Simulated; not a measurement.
# Run report: B2SiNH5, single-point calculation

- system: B2SiNH5, SMILES BN1B[SiH2]1
- method: RKS PBE-QIDH/def2-SVPD

The geometry was changed on purpose from one at this level: PBE0-D4/def2-TZVP. Figures and captions count atoms from 1; the log counts them from 0 in places.

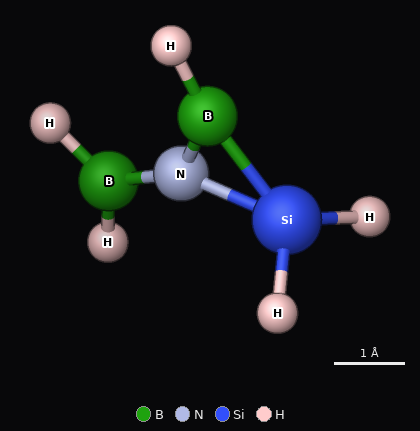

Figure 1. The input geometry (ball-and-stick view, seen at a tilt).

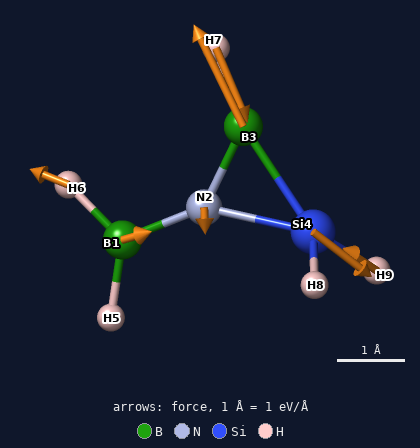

Figure 2. Forces on the atoms as orange arrows (ball-and-stick view, seen at a tilt; atoms are numbered from 1 in the order of the input); the smallest are left out. The largest act on B3 (1.70 eV/Å); H7 (1.22 eV/Å); Si4 (1.20 eV/Å); H9 (0.86 eV/Å), among others. The geometry is not a stationary point of this energy.

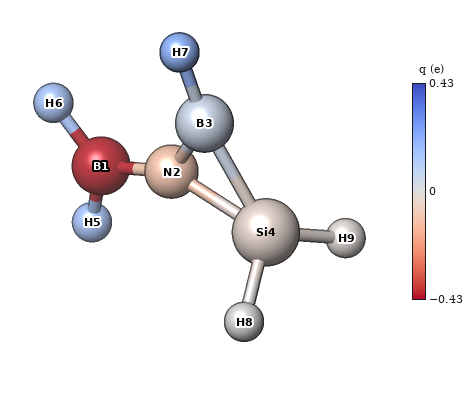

Figure 3. Mulliken charges, as the colour of each atom (ball-and-stick view, seen at a tilt; atoms are numbered from 1 in the order of the input). By element: B −0.41 to +0.04, N −0.11, Si −0.03 and H −0.02 to +0.19 e.

The input and output of the run follow.

### Input
```yaml
crystal:
  periodic: [false, false, false]
  atoms:
    - {symbol: B, position_ang: [-0.893260, 1.321998, 0.310094]}
    - {symbol: N, position_ang: [0.010981, 0.244588, 0.051526]}
    - {symbol: B, position_ang: [1.389652, 0.018313, -0.077159]}
    - {symbol: Si, position_ang: [0.244214, -1.500048, -0.276817]}
    - {symbol: H, position_ang: [-2.076139, 1.147004, 0.354411]}
    - {symbol: H, position_ang: [-0.381139, 2.369476, 0.485564]}
    - {symbol: H, position_ang: [2.381694, 0.768674, 0.017688]}
    - {symbol: H, position_ang: [-0.147690, -2.402286, 0.834532]}
    - {symbol: H, position_ang: [-0.351837, -1.964813, -1.607751]}
basis:
  gaussian: {orbitals: def2-SVPD}
hamiltonian: {xc: {name: PBE-QIDH}}
scf: {lower_state_search: light}
output: {forces: true}
```

Command:
```bash
dft run in.yaml --threads 2 --pin off --events-out ev --progress --plain --max-ram 4352MiB
```

### The program's output
```
Functional definition: PBE-QIDH
  name "PBE-QIDH"
  cite "Brémond, Sancho-García, Pérez-Jiménez & Adamo, J. Chem. Phys. 141, 031101 (2014) doi:10.1063/1.4890314"
  cite "Perdew, Burke & Ernzerhof, Phys. Rev. Lett. 77, 3865 (1996) doi:10.1103/PhysRevLett.77.3865"
  parameter a = 3^(-1/3)
  parameter c = 1/3
  exchange = (1 - a)*pbe_x + a*exact_x
  correlation = (1 - c)*pbe_c + c*(mp2_os + mp2_ss)
1217 factors; integrals over basis functions are off by at most 9.3e-4 eV
mean field evaluation 1: about -10778.5752 eV, gradient 3.6e1 eV
mean field evaluation 2: about -10778.6696 eV, gradient 3.6e1 eV
mean field evaluation 4: about -10781.5962 eV, gradient 2.9e0 eV
mean field evaluation 8: about -10781.6259 eV, gradient 1.2e-1 eV
mean field evaluation 16: about -10781.6260 eV, gradient 2.8e-5 eV
mean field -10781.62600993 eV, -396.2174478165 hartree, gradient 5.6e-6 eV, S^2 0.000000; 0 other end points of the search recorded, 0 dependent functions left out
8 core orbitals not correlated: weight in the atoms' cores, before any rotation towards them, 1.000 or more for the frozen orbitals, at most 0.000 for the correlated occupied ones
reference -10781.62602422 eV, -396.2174483415 hartree; 10, 10 occupied and 106, 106 virtual orbitals, 1217 factors
second order -13.70688880 eV of doubles, -0.00000000 eV of singles
the calculation of the forces begins
Total energy: -10786.19498715 eV, -396.3853546324 hartree
Atom 0 at    -0.893260     1.321998     0.310094 Å, force     0.297542    -0.436646    -0.041314 eV/Å
Atom 1 at     0.010981     0.244588     0.051526 Å, force    -0.383853    -0.145456     0.012091 eV/Å
Atom 2 at     1.389652     0.018313    -0.077159 Å, force     1.223030     1.172765     0.188874 eV/Å
Atom 3 at     0.244214    -1.500048    -0.276817 Å, force    -0.541529    -0.731645    -0.788274 eV/Å
Atom 4 at    -2.076139     1.147004     0.354411 Å, force    -0.043354    -0.026739    -0.019296 eV/Å
Atom 5 at    -0.381139     2.369476     0.485564 Å, force     0.012878     0.665439     0.101321 eV/Å
Atom 6 at     2.381694     0.768674     0.017688 Å, force    -0.928371    -0.783515    -0.137077 eV/Å
Atom 7 at    -0.147690    -2.402286     0.834532 Å, force     0.004103     0.050446    -0.066532 eV/Å
Atom 8 at    -0.351837    -1.964813    -1.607751 Å, force     0.359555     0.235351     0.750207 eV/Å
Dipole moment:    -0.030611    -0.126516    -0.012115 e Å
```

### Summary

| quantity | value |
| --- | --- |
| outcome | converged |
| total energy | −10786.1950 eV |
| mean-field energy | −10781.6260 eV |
| SCF solution under orbital rotations | stable |
| largest force (length of the vector) | 1.705 eV/Å |
| dipole moment | 0.63 D |
| hardware | 2 threads of Arm Neoverse V2, 108 GiB of memory available, shared host |
| wall time | 8 s (CPU time 15 s) |
| peak memory | 0.47 GiB |
